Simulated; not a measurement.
The site moment computed for EuPd2, space group Fd-3m.

Level of theory: LDA with U = 7.8 eV on Eu f; plane-wave spin-polarised DFT, collinear, default PAW files, self-consistent single point. Run with cutoff 420 eV, 10×10×5 k-mesh, Fermi-Dirac occupations, smearing width 0.1 eV, initial order antiferro q=(0,0,1/2) +-+-, supercell matrix ([1, 0, 0], [0, 1, 0], [0, 0, 2]), start orbitals atoms, PAW set soft 2, starting moments 7 -7 7 -7 0 0 0 0 0 0 0 0 μB. The program's warnings: filled band counts differ across k points. Functional: LDA with U = 7.8 eV on Eu f. The state is antiferromagnetic and need not be the lowest. The cell is a computed entry of a database, at its computed volume; whether it is the phase that this substance takes at low temperature was not checked, so the results belong to this structure alone. The 4f shell is half filled, so it carries no orbital moment to first order.

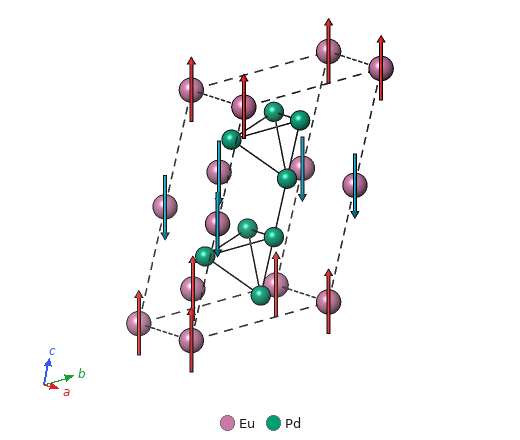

Site moment as arrows, the longest 6.94 μB. Up and down stand for the sign. Arrows give size and sign along the axis of quantisation, drawn up and down the page. The two directions have two colours. Some periodic images of atoms are drawn too.

**Question.** What does this show?

By Hund's rule a half-filled 4f shell holds seven parallel spins, so Eu carries about 7 μB. Opposed moments of equal size cancel, so the cell has no net moment. Symmetry leaves 3 kinds of site among the 12 atoms, and equivalent atoms carry values of equal size. Of the site moment by atom, the largest in size is 6.94 μB, on Eu1.

Cost of the run (SCF, LDA+U, spin-polarised, EuPd2, 12 atoms, k-mesh 10×10×5, cutoff 420 eV): 2.4 min of wall time on 4 threads of Intel Xeon Platinum 8488C (Sapphire Rapids), shared host.

[Hosts, paths, dates, database ids (printed as entryN), source tags and the programs' standing remarks are cut or masked in the printed files.]

[Where a cell is said to come from a database of computed structures, the database is the Materials Project.]
